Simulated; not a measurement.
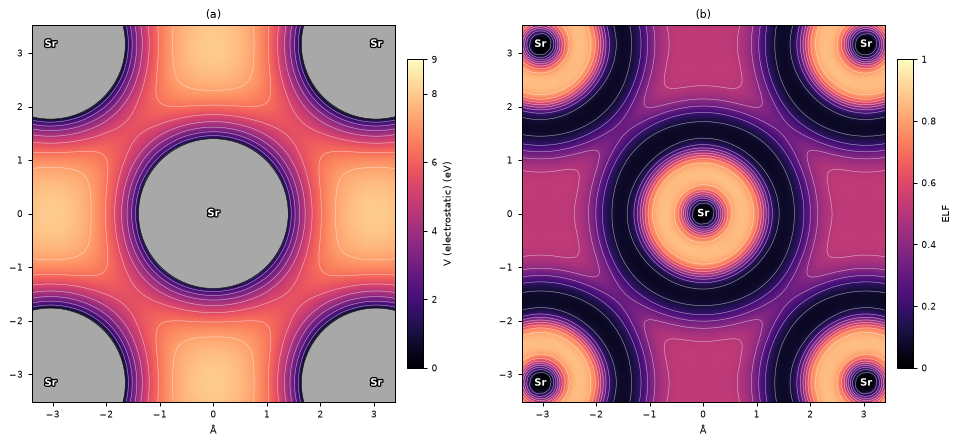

Figure 1: Sr. (a) electrostatic potential (local pseudopotential plus Hartree) felt by an electron; (b) ELF on the (110) plane of the conventional cell. Grey discs cover the atomic cores in the potential map.

Space group I4/mmm.

These are results of Kohn-Sham DFT of a periodic cell, PBEsol, built-in PAW, not measurements.

In a PAW calculation such maps are meaningful between the atoms, not at the nuclei.

```
CELL_PARAMETERS angstrom
3.16404 -3.16404 0.00000
3.16404 3.16404 0.00000
0.00000 0.00000 6.08470
ATOMIC_POSITIONS crystal
Sr 0.00000 0.00000 0.00000
Sr 0.50000 0.50000 0.50000
```

### What does the map show?

- The plane passes through Sr nuclei.
- Sr–Sr (4.39 Å): the ELF is about 0.30 at the midpoint; no shared electron pair shows on this line.
- The features right at Sr lie inside the PAW spheres, where the map follows smoothed inner orbitals and isn't to be read closely.
- Outside the cores the potential energy rises away from the atoms and is highest about 3.0 Å from the nearest atoms; its zero is arbitrary.

The PBEsol band structure behind this took 0.98 s on 2 threads of Intel Xeon 6975P-C (Granite Rapids), with a peak memory of 0.39 GiB. Launch command: `dft run input.yaml --threads 2 --pin off --max-ram 5632MiB --backend cpu --events-out ev --progress --plain --runs-dir out`. The host was shared, and the program was a development build.
